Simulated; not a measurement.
# SmMg3Al: from a guess to a relaxed structure, part 2 of 3

Aim: relax a trial structure of SmMg3Al and see where it ends.

DFT PBE, scalar-relativistic, plane waves, PAW; 4f electrons in the core of a trivalent norm-conserving potential. Earlier steps stand in the parts before.

## (3) Coarse relaxation

input.yaml

```yaml
crystal:
  lattice:
    - [4.3045624, 0.0, 0.0]
    - [0.0, 4.3045624, 0.0]
    - [0.0, 0.0, 4.3045624]
  atoms:
    - { symbol: Sm, position: [0.0, 0.0, 0.0] }
    - { symbol: Mg, position: [0.0, 0.0, 0.5] }
    - { symbol: Mg, position: [0.5, 0.0, 0.0] }
    - { symbol: Mg, position: [0.0, 0.5, 0.0] }
    - { symbol: Al, position: [0.5, 0.5, 0.5] }
basis:
  ecutwfc: 690
kpoints:
  mp_grid: { grid: [4, 4, 4] }
hamiltonian:
  xc: pbe
  pseudopotentials:
    kind: paw
    paw: { Sm: "pseudopotentials/pbe/nc/lanthanide_3plus/Sm.nc.paw" }
scf:
  occupations: { method: gaussian, width: 0.1 }
  lower_state_search: "off"
output:
  forces: true
  stress: true
  eigenvalues: true
relax:
  adjacent_minimum: "off"
  f_tol: 0.04
  max_steps: 70
  cell: { stress_tol: 0.4 }
```

Run with:

```sh
$ dft run input.yaml --threads 1 --pin off --max-ram 2560MiB --backend cpu --events-out ev --progress --plain --runs-dir out
```

The program printed:

```text
Warning: RAYON_NUM_THREADS=1 ignored (pool sized by the plan → 1); use --threads N
Sm: read from a norm-conserving record beside PAW files; such a site has no one-centre terms, and under a hybrid no exact exchange with its core (scaled_semilocal), whatever hamiltonian.pseudopotentials.frozen_core_exchange says
Engine: dft, x86_64-unknown-linux-gnu
Pseudopotentials: kind: paw
Pseudopotential: Sm, nc, valence charge 11, recommended cutoff 680.284656 eV (normal), <dir>
Pseudopotential: Mg, paw, valence charge 10, recommended cutoff 420 eV (normal), Mg.paw
Pseudopotential: Al, paw, valence charge 3, recommended cutoff 420 eV (normal), Al.paw
Functional definition: PBE
  parameter kappa = 0.804
  parameter beta = 0.06672455060314922
  exchange = pbe_x(kappa = kappa, mu = beta*pi^2/3)
  correlation = pbe_c(beta = beta)
Crystal: 5 atoms, lattice volume = 79.760 Å³
Basis set: ecut = 690 eV, 3287 PW (Γ), exchange–correlation on 80×80×80 points (8 copies of the dense FFT grid, shifted against one another)
Bands: 27, of which v1, the nominal top of the filled ones, is band 22 counted from 1 (21 counted from 0)
Symmetry: 48 space group operations
Space group: Pm-3m (ITA 221), of the structure as read, at distance tolerance 4.3e-5 Å
k-points: 10 of 64
Non-local potential: Sm, projectors of the file, l = 0: 2, l = 1: 2, l = 2: 2, l = 3: 1
Non-local potential: Mg, projectors of the file, l = 0: 3, l = 1: 2, l = 2: 1
Non-local potential: Al, projectors of the file, l = 0: 2, l = 1: 2, l = 2: 1
PAW form: soft (Blöchl's): semilocal exchange-correlation on the pseudo side does not see the compensation charge
PAW one-centre angular grid: Mg, 110 points (default); XC on 64 Gauss nodes
PAW one-centre angular grid: Al, 110 points (default); XC on 64 Gauss nodes
Initial density: superposition of atomic densities (chi_scale 0.1, normalization cell, long waves kept (reshape's long-wave potential 0.00 eV rms))
Initial wavefunctions: pseudopotential atomic-orbital guess
Functional: x = pbe(κ = 0.804, μ = 0.2195149727645171), c = pbe(β = 0.06672455060314922)
SCF iter   1: F=—  HF=-7387.374763 eV  |F-HF|=—  |Δ(HF+E_count)|=         —  Δρ=8.32e-2  dr2=1.66e1  ethr=3.10e-3  ⟨swp⟩=6.9  Hψ=1281  notcnv=0
preconditioner: auto → Kerker (q_TF=auto, 2.471 Å⁻¹)  [metal: Δε(μ)=0.047 eV  Ē_g=4.807 eV  σ=0.100 eV  W_gap=0.26  n_scr=18 (ndim 8)  ℏωp=14.4 eV  f_vac=0.000  D(μ)=2.99/eV (n_scr^D=26)]
SCF iter   2: F=—  HF=-7384.328303 eV  |F-HF|=—  |Δ(HF+E_count)|=    3.05e0  Δρ=3.87e-2  dr2=3.50e0  ethr=3.10e-3  ⟨swp⟩=3.0  Hψ=475  notcnv=0  defer=7
preconditioner: auto → Resta (q_TF=auto, 2.471 Å⁻¹)  ε∞=10.1  [insulator: Δε(μ)=0.189 eV  Ē_g=4.775 eV  σ=0.100 eV  W_gap=0.68  n_scr=18 (ndim 8)  ℏωp=14.4 eV  f_vac=0.000  D(μ)=2.30/eV (n_scr^D=18)  ε∞_Penn≈10.1]
SCF iter   3: F=—  HF=-7383.554672 eV  |F-HF|=—  |Δ(HF+E_count)|=   7.74e-1  Δρ=6.77e-3  dr2=3.51e-2  ethr=3.10e-3  ⟨swp⟩=3.1  Hψ=439  notcnv=0  defer=6
SCF iter   4: F=—  HF=-7383.541961 eV  |F-HF|=—  |Δ(HF+E_count)|=   1.27e-2  Δρ=2.30e-3  dr2=8.33e-3  ethr=7.97e-5  ⟨swp⟩=2.0  Hψ=401  notcnv=0  defer=6
SCF iter   5: F=—  HF=-7383.539889 eV  |F-HF|=—  |Δ(HF+E_count)|=   2.07e-3  Δρ=4.11e-4  dr2=1.55e-4  ethr=1.89e-5  ⟨swp⟩=2.0  Hψ=311  notcnv=0  defer=6
SCF iter   6: F=—  HF=-7383.539855 eV  |F-HF|=—  |Δ(HF+E_count)|=   3.37e-5  Δρ=5.77e-5  dr2=2.88e-6  ethr=3.51e-7  ⟨swp⟩=2.0  Hψ=349  notcnv=0  defer=6
SCF iter   7: F=—  HF=-7383.539943 eV  |F-HF|=—  |Δ(HF+E_count)|=   8.76e-5  Δρ=1.45e-5  dr2=1.62e-7  ethr=6.55e-9  ⟨swp⟩=2.9  Hψ=519  notcnv=0  defer=6
SCF iter   8: F=-7383.539942 eV  HF=-7383.539942 eV  |F-HF|=9.62e-9  |Δ(HF+E_count)|=   4.59e-8  Δρ=4.15e-6  dr2=1.69e-8  ethr=2.27e-10  ⟨swp⟩=9.8  Hψ=1295  notcnv=0
SCF 1 converged in 8 iterations: F = -7383.539942 eV  dr2 = 1.69e-8
relax step   1: F+E_penalty+E_count = -7383.53994246 eV  Δ(F+E_penalty+E_count) = +0.000e0 eV  max|allowed force component| = 7.573e-29 eV/Å  Δτ_max = 0.0000 Å  P = +54.721 GPa  Ω = 79.760 Å³  (8 SCF iters, dr2 threshold 1.00e-7 eV, accepted)
Crystal: 5 atoms, lattice volume = 92.003 Å³
Basis set: ecut = 690 eV, 3791 PW (Γ), exchange–correlation on 80×80×80 points (8 copies of the dense FFT grid, shifted against one another)
Initial density: handed on by an earlier stage of this run
Initial wavefunctions: those handed on with the density
iter 1 solved again at ethr=1.35e-3 eV; its pass at ethr=3.10e-3 eV (dr2=5.94e-1 eV) is discarded
SCF iter   1: F=—  HF=-7386.955453 eV  |F-HF|=—  |Δ(HF+E_count)|=         —  Δρ=1.42e-2  dr2=5.92e-1  ethr=1.35e-3  ⟨swp⟩=1.0  Hψ=1708  notcnv=0
preconditioner: auto → Resta (q_TF=auto, 2.413 Å⁻¹)  ε∞=10.3  [insulator: Δε(μ)=0.099 eV  Ē_g=4.402 eV  σ=0.100 eV  W_gap=0.51  n_scr=26 (ndim 8)  ℏωp=13.4 eV  f_vac=0.000  D(μ)=4.97/eV (n_scr^D=56)  ε∞_Penn≈10.3]
SCF iter   2: F=—  HF=-7386.840351 eV  |F-HF|=—  |Δ(HF+E_count)|=   1.15e-1  Δρ=6.07e-3  dr2=7.90e-2  ethr=1.35e-3  ⟨swp⟩=2.4  Hψ=365  notcnv=0
SCF iter   3: F=—  HF=-7386.821274 eV  |F-HF|=—  |Δ(HF+E_count)|=   1.91e-2  Δρ=1.62e-3  dr2=2.40e-3  ethr=1.80e-4  ⟨swp⟩=1.8  Hψ=340  notcnv=0
SCF iter   4: F=—  HF=-7386.820536 eV  |F-HF|=—  |Δ(HF+E_count)|=   7.38e-4  Δρ=2.83e-4  dr2=1.49e-4  ethr=5.44e-6  ⟨swp⟩=2.1  Hψ=408  notcnv=0
SCF iter   5: F=—  HF=-7386.820626 eV  |F-HF|=—  |Δ(HF+E_count)|=   9.03e-5  Δρ=1.03e-4  dr2=2.62e-5  ethr=3.38e-7  ⟨swp⟩=2.0  Hψ=337  notcnv=0  defer=2
SCF iter   6: F=—  HF=-7386.820623 eV  |F-HF|=—  |Δ(HF+E_count)|=   3.65e-6  Δρ=2.18e-5  dr2=9.24e-7  ethr=5.95e-8  ⟨swp⟩=2.0  Hψ=325  notcnv=0  defer=2
SCF iter   7: F=-7386.820623 eV  HF=-7386.820623 eV  |F-HF|=1.13e-8  |Δ(HF+E_count)|=   9.41e-8  Δρ=3.72e-6  dr2=1.46e-8  ethr=1.14e-9  ⟨swp⟩=8.3  Hψ=1195  notcnv=0
SCF 2 converged in 7 iterations: F = -7386.820623 eV  dr2 = 1.46e-8
relax step   2: F+E_penalty+E_count = -7386.82062274 eV  Δ(F+E_penalty+E_count) = -3.281e0 eV  max|allowed force component| = 8.296e-30 eV/Å  Δτ_max = 0.0000 Å  P = +33.279 GPa  Ω = 92.003 Å³  energy of the carried Pulay correction = -3.313e-4 eV  (7 SCF iters, dr2 threshold 5.00e-7 eV, accepted)
Crystal: 5 atoms, lattice volume = 105.439 Å³
Basis set: ecut = 690 eV, 4385 PW (Γ), exchange–correlation on 80×80×80 points (8 copies of the dense FFT grid, shifted against one another)
iter 1 solved again at ethr=1.89e-3 eV; its pass at ethr=3.10e-3 eV (dr2=8.33e-1 eV) is discarded
SCF iter   1: F=—  HF=-7389.194788 eV  |F-HF|=—  |Δ(HF+E_count)|=         —  Δρ=1.45e-2  dr2=8.31e-1  ethr=1.89e-3  ⟨swp⟩=1.4  Hψ=1568  notcnv=0
preconditioner: auto → Kerker (q_TF=auto, 2.358 Å⁻¹)  [metal: Δε(μ)=0.047 eV  Ē_g=4.014 eV  σ=0.100 eV  W_gap=0.26  n_scr=26 (ndim 8)  ℏωp=12.5 eV  f_vac=0.000  D(μ)=7.20/eV (n_scr^D=80)]
SCF iter   2: F=—  HF=-7389.062441 eV  |F-HF|=—  |Δ(HF+E_count)|=   1.32e-1  Δρ=7.11e-3  dr2=1.85e-1  ethr=1.89e-3  ⟨swp⟩=2.2  Hψ=352  notcnv=0
SCF iter   3: F=—  HF=-7389.023821 eV  |F-HF|=—  |Δ(HF+E_count)|=   3.86e-2  Δρ=1.25e-3  dr2=1.90e-3  ethr=4.20e-4  ⟨swp⟩=2.2  Hψ=382  notcnv=0  defer=3
SCF iter   4: F=—  HF=-7389.023391 eV  |F-HF|=—  |Δ(HF+E_count)|=   4.30e-4  Δρ=2.73e-4  dr2=1.42e-4  ethr=4.33e-6  ⟨swp⟩=2.2  Hψ=407  notcnv=0  defer=3
SCF iter   5: F=—  HF=-7389.023232 eV  |F-HF|=—  |Δ(HF+E_count)|=   1.60e-4  Δρ=9.41e-5  dr2=1.47e-5  ethr=3.23e-7  ⟨swp⟩=2.0  Hψ=329  notcnv=0  defer=3
SCF iter   6: F=—  HF=-7389.023233 eV  |F-HF|=—  |Δ(HF+E_count)|=   1.34e-6  Δρ=1.96e-5  dr2=9.30e-7  ethr=3.34e-8  ⟨swp⟩=2.0  Hψ=332  notcnv=0  defer=3
SCF iter   7: F=-7389.023233 eV  HF=-7389.023233 eV  |F-HF|=1.83e-9  |Δ(HF+E_count)|=   8.81e-8  Δρ=3.32e-6  dr2=1.42e-8  ethr=1.14e-9  ⟨swp⟩=8.1  Hψ=1172  notcnv=0
SCF 3 converged in 7 iterations: F = -7389.023233 eV  dr2 = 1.42e-8
relax step   3: F+E_penalty+E_count = -7389.02323296 eV  Δ(F+E_penalty+E_count) = -2.203e0 eV  max|allowed force component| = 1.707e-29 eV/Å  Δτ_max = 0.0000 Å  P = +20.647 GPa  Ω = 105.439 Å³  energy of the carried Pulay correction = -6.450e-4 eV  (7 SCF iters, dr2 threshold 5.00e-7 eV, accepted)
[... from here on, the SCF cycles and remarks between the steps are left out ...]
relax step   4: F+E_penalty+E_count = -7390.57094901 eV  Δ(F+E_penalty+E_count) = -1.548e0 eV  max|allowed force component| = 1.149e-29 eV/Å  Δτ_max = 0.0000 Å  P = +12.829 GPa  Ω = 120.516 Å³  energy of the carried Pulay correction = -9.480e-4 eV  (7 SCF iters, dr2 threshold 5.00e-7 eV, accepted)
relax step   5: F+E_penalty+E_count = -7391.55114079 eV  Δ(F+E_penalty+E_count) = -9.802e-1 eV  max|allowed force component| = 9.326e-29 eV/Å  Δτ_max = 0.0000 Å  P = +6.697 GPa  Ω = 136.966 Å³  energy of the carried Pulay correction = -1.232e-3 eV  (7 SCF iters, dr2 threshold 5.00e-7 eV, accepted)
relax step   6: F+E_penalty+E_count = -7392.05851130 eV  Δ(F+E_penalty+E_count) = -5.074e-1 eV  max|allowed force component| = 1.015e-29 eV/Å  Δτ_max = 0.0000 Å  P = +3.175 GPa  Ω = 154.384 Å³  energy of the carried Pulay correction = -1.491e-3 eV  (7 SCF iters, dr2 threshold 5.00e-7 eV, accepted)
relax step   7: F+E_penalty+E_count = -7392.27294344 eV  Δ(F+E_penalty+E_count) = -2.144e-1 eV  max|allowed force component| = 1.520e-30 eV/Å  Δτ_max = 0.0000 Å  P = +0.437 GPa  Ω = 173.721 Å³  energy of the carried Pulay correction = -1.740e-3 eV  (7 SCF iters, dr2 threshold 5.00e-7 eV, accepted)
relax step   8: F+E_penalty+E_count = -7392.27787420 eV  Δ(F+E_penalty+E_count) = -4.931e-3 eV  max|allowed force component| = 3.424e-29 eV/Å  Δτ_max = 0.0000 Å  P = +0.019 GPa  Ω = 177.258 Å³  energy of the carried Pulay correction = -1.781e-3 eV  (5 SCF iters, dr2 threshold 4.76e-7 eV, accepted)
relax step   9: F+E_penalty+E_count = -7392.73593168 eV  Δ(F+E_penalty+E_count) = -4.581e-1 eV  max|allowed force component| = 4.769e-29 eV/Å  Δτ_max = 0.0000 Å  P = +2.118 GPa  Ω = 177.258 Å³  stress off target by 2.12e0 GPa  SCF on the basis re-selected at this cell (its energy is not comparable with the rows above)  (6 SCF iters)
relax step  10: F+E_penalty+E_count = -7392.90600334 eV  Δ(F+E_penalty+E_count) = -1.701e-1 eV  max|allowed force component| = 1.861e-29 eV/Å  Δτ_max = 0.0000 Å  P = +0.820 GPa  Ω = 196.219 Å³  energy of the carried Pulay correction = -1.747e-4 eV  (7 SCF iters, dr2 threshold 5.00e-7 eV, accepted)
relax step  11: F+E_penalty+E_count = -7392.93336210 eV  Δ(F+E_penalty+E_count) = -2.736e-2 eV  max|allowed force component| = 1.523e-29 eV/Å  Δτ_max = 0.0000 Å  P = -0.358 GPa  Ω = 218.839 Å³  energy of the carried Pulay correction = -3.890e-4 eV  (7 SCF iters, dr2 threshold 5.00e-7 eV, accepted)
relax step  12: F+E_penalty+E_count = -7392.94239227 eV  Δ(F+E_penalty+E_count) = -9.030e-3 eV  max|allowed force component| = 4.706e-29 eV/Å  Δτ_max = 0.0000 Å  P = -0.021 GPa  Ω = 211.432 Å³  energy of the carried Pulay correction = -3.230e-4 eV  (8 SCF iters, accepted)
Basis set: ecut = 690 eV, 8709 PW (Γ), exchange–correlation on 108×108×108 points (8 copies of the dense FFT grid, shifted against one another)
iter 1 solved again at ethr=3.67e-8 eV; its pass at ethr=3.10e-3 eV (dr2=1.61e-5 eV) is discarded
SCF iter   1: F=—  HF=-7392.943886 eV  |F-HF|=—  |Δ(HF+E_count)|=         —  Δρ=9.95e-5  dr2=1.39e-6  ethr=3.67e-8  ⟨swp⟩=4.5  Hψ=2207  notcnv=0
preconditioner: auto → Kerker (q_TF=auto, 2.100 Å⁻¹)  [metal: Δε(μ)=0.020 eV  Ē_g=2.687 eV  σ=0.100 eV  W_gap=0.11  n_scr=26 (ndim 8)  ℏωp=8.8 eV  f_vac=0.000  D(μ)=11.93/eV (n_scr^D=122)]
SCF iter   2: F=—  HF=-7392.944065 eV  |F-HF|=—  |Δ(HF+E_count)|=   1.79e-4  Δρ=5.17e-5  dr2=3.74e-7  ethr=3.16e-9  ⟨swp⟩=2.0  Hψ=335  notcnv=0
SCF iter   3: F=-7392.944073 eV  HF=-7392.944073 eV  |F-HF|=1.26e-9  |Δ(HF+E_count)|=   7.74e-6  Δρ=1.07e-6  dr2=6.73e-10  ethr=7.27e-12  ⟨swp⟩=7.1  Hψ=1450  notcnv=0
SCF 13 converged in 3 iterations: F = -7392.944073 eV  dr2 = 6.73e-10
relax step  13: F+E_penalty+E_count = -7392.94407268 eV  Δ(F+E_penalty+E_count) = -1.680e-3 eV  max|allowed force component| = 8.718e-29 eV/Å  Δτ_max = 0.0000 Å  P = -0.000 GPa  Ω = 211.432 Å³  stress off target by 4.77e-4 GPa  SCF on the basis re-selected at this cell (its energy is not comparable with the rows above)  (3 SCF iters)
basis re-selected at this cell: Δ(F+E_penalty+E_count) = -1.680e-3 eV, ΔP = +0.021 GPa vs the last step (what re-selecting the basis moved, of the pressure what is left beyond the Pulay correction that the steps carried, after the strain that the cell walked since its last selection, with what the two solves' SCF thresholds leave and, on support functions, any second-order correction that the steps lacked; it is no measure of the basis error at this ecutwfc). The dense FFT grid was sized anew with the basis: this SCF ran on 54×54×54 points, the steps before it on 50×50×50, so part of this shift can come from that change (see relax.cell in the input reference). This SCF's stress stands 4.77e-4 GPa from its target on what of the cell is left free (relax.cell.stress_tol is 4.00e-1 GPa) and its largest allowed force component is 8.72e-29 eV/Å (relax.f_tol is 4.00e-2 eV/Å): within both
SCF converged after 3 iterations
Free energy (F): -7392.944073 eV
Harris-Foulkes:  -7392.944073 eV  (|F-HF|=1.26e-9)
Internal energy: -7392.884436 eV  (E = F + TS)
E sigma→0 (E₀):  -7392.914254 eV
Entropy (-TS):   -0.059637 eV (-11.927 meV/atom)
Fermi energy:    2.634895 eV
--- Per-component energies (eV) ---
  E_band       = -1344.945314
  E_kinetic    = 496.466120
  E_local      = -6881.681108  (includes V_loc(G=0)·N_el)
  E_nonlocal   = 334.566286
  E_hartree    = 2555.803717
  E_xc         = -387.549316
  E_vxc        = -313.655312  (∫ρ·V_xc dr)
  E_paw        = -1346.401064  (= ΣΔE_a)
  E_vpaw       = -92.248259  (= ΣTr[D̂ρ^β])
  E_aug_tail   = -0.000004  (compensation charges beyond the density's cutoff)
  E_ewald      = -2164.089067
  E_smearing   = -0.059637  (= −TS)
  E_closure    = -0.000000  (closes the sum)
  Σ components = -7392.944073   (vs F -7392.944073, Δ=0.00e0)
--- Forces (eV/Å), atoms counted from 1 ---
  atom   1  Sm    -0.00000000    -0.00000000    -0.00000000
  atom   2  Mg     0.00000000    -0.00000000     0.00000000
  atom   3  Mg    -0.00000000    -0.00000000     0.00000000
  atom   4  Mg    -0.00000000     0.00000000    -0.00000000
  atom   5  Al    -0.00000000    -0.00000000    -0.00000000
  max |Σ_I F_I| component: 1.11e-28 eV/Å
--- Stress (GPa, compression-positive) ---
       -0.000477       0.000000       0.000000
        0.000000      -0.000477       0.000000
        0.000000       0.000000      -0.000477
  P = ⅓ Tr σ = -0.0005 GPa (-0.005 kbar)
--- Band table (eV; the first three rows and the last of 10) ---
  k-point 0: bands = ["-73.5575", "-73.5575", "-73.5575", "-40.3428", "-40.3428", "-40.3428", "-40.3066", "-40.3066", "-40.3066", "-40.3066", "-40.3066", "-40.3066", "-38.7993", "-18.2838", "-18.2838", "-18.2838", "-2.2690", "0.1915", "0.9953", "0.9953", "2.5822", "2.5822", "2.5822", "3.5807", "3.5807", "3.5807", "5.5523"]
  k-point 1: bands = ["-73.5575", "-73.5575", "-73.5575", "-40.3434", "-40.3428", "-40.3428", "-40.3066", "-40.3066", "-40.3066", "-40.3066", "-40.3066", "-40.3066", "-38.7984", "-18.2874", "-18.2838", "-18.2838", "-2.0320", "-0.2614", "1.0627", "1.0872", "2.5498", "2.5498", "2.9481", "3.6162", "3.6461", "3.6461", "4.4992"]
  k-point 2: bands = ["-73.5575", "-73.5575", "-73.5575", "-40.3441", "-40.3428", "-40.3428", "-40.3066", "-40.3066", "-40.3066", "-40.3066", "-40.3066", "-40.3066", "-38.7975", "-18.2911", "-18.2838", "-18.2838", "-1.5763", "-0.9641", "1.1367", "1.5835", "2.5067", "2.5067", "2.6533", "3.6533", "3.8204", "3.8204", "4.1512"]
  k-point 9: bands = ["-73.5575", "-73.5575", "-73.5575", "-40.3475", "-40.3424", "-40.3424", "-40.3068", "-40.3068", "-40.3068", "-40.3064", "-40.3064", "-40.3064", "-38.7940", "-18.2910", "-18.2910", "-18.2910", "-1.0899", "1.2582", "1.2785", "1.2785", "1.2785", "1.4419", "1.4419", "1.4419", "2.9778", "2.9778", "4.8373"]
--- Relaxed structure (11 steps of the walk, 11 accepted, 2 SCFs on fresh bases) ---
  F+E_penalty+E_count = -7392.94407268 eV   max|allowed force component| = 8.718e-29 eV/Å   (the final SCF, on the basis selected at the relaxed cell)
  cell:  # Å, volume = 211.4319 Å³
    - [5.957401194542324, -4.568065086843475e-33, -4.1728482128390106e-33]
    - [-4.594145388173718e-34, 5.957401194542324, 0.0]
    - [-2.8888949165808534e-33, -1.2839532962581572e-34, 5.957401194542324]
  atoms:
    - { symbol: Sm, position: [1.5510420154548607e-33, -5.368991591970032e-35, 5.36899159196345e-35] }
    - { symbol: Mg, position: [3.2810504173077747e-34, 1.2527647047899646e-34, 0.49999999999999994] }
    - { symbol: Mg, position: [0.49999999999999994, 2.147596636780246e-34, -3.5793277279716297e-35] }
    - { symbol: Mg, position: [-7.158655455943055e-34, 0.49999999999999994, 5.3689915919576e-35] }
    - { symbol: Al, position: [0.49999999999999994, 0.49999999999999994, 0.49999999999999994] }
```

Wall time 2.2 min (1 thread of AMD EPYC (Zen 3), shared host); peak memory 0.54 GiB.

Relaxation path:

| step | E - E(step 1) (eV/cell) | largest force component (eV/Å) | pressure (GPa) | volume (Å³) |
| --- | --- | --- | --- | --- |
| 1 | 0.0000 | 0.0000 | 54.72 | 79.76 |
| 2 | -3.2807 | 0.0000 | 33.28 | 92.00 |
| 3 | -5.4833 | 0.0000 | 20.65 | 105.44 |
| 4 | -7.0310 | 0.0000 | 12.83 | 120.52 |
| 5 | -8.0112 | 0.0000 | 6.70 | 136.97 |
| 6 | -8.5186 | 0.0000 | 3.17 | 154.38 |
| 7 | -8.7330 | 0.0000 | 0.44 | 173.72 |
| 8 | -8.7379 | 0.0000 | 0.02 | 177.26 |
| 9 | -9.1960 | 0.0000 | 2.12 | 177.26 |
| 10 | -9.3661 | 0.0000 | 0.82 | 196.22 |
| 11 | -9.3934 | 0.0000 | -0.36 | 218.84 |
| 12 | -9.4024 | 0.0000 | -0.02 | 211.43 |
| 13 | -9.4041 | 0.0000 | 0.00 | 211.43 |

Step 1 is the start. Steps 9, 13 each repeat the geometry before them on a plane-wave basis chosen anew, so the energy can jump there without any move.

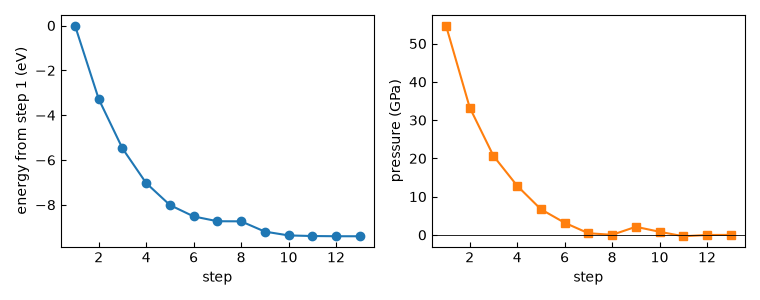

Energy and pressure along the relaxation.

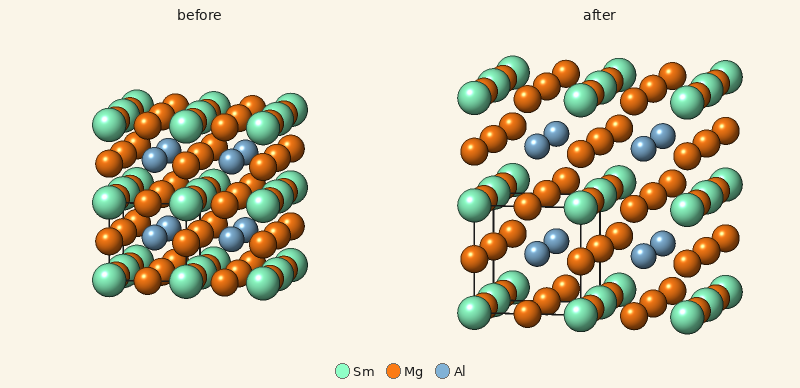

Before and after, at one scale.

|  | before | after | change |
| --- | --- | --- | --- |
| a (Å) | 4.305 | 5.957 | +38.4 % |
| b (Å) | 4.305 | 5.957 | +38.4 % |
| c (Å) | 4.305 | 5.957 | +38.4 % |
| volume (Å³/atom) | 15.95 | 42.29 | +165.1 % |
| shortest distance (Å) | 2.152 | 2.979 | +38.4 % |
| space group (0.01 Å) | Pm-3m | Pm-3m | same |

The run keeps the 48 symmetry operations of the start, so it could not have lowered the symmetry.

[end of part 2 of 3]
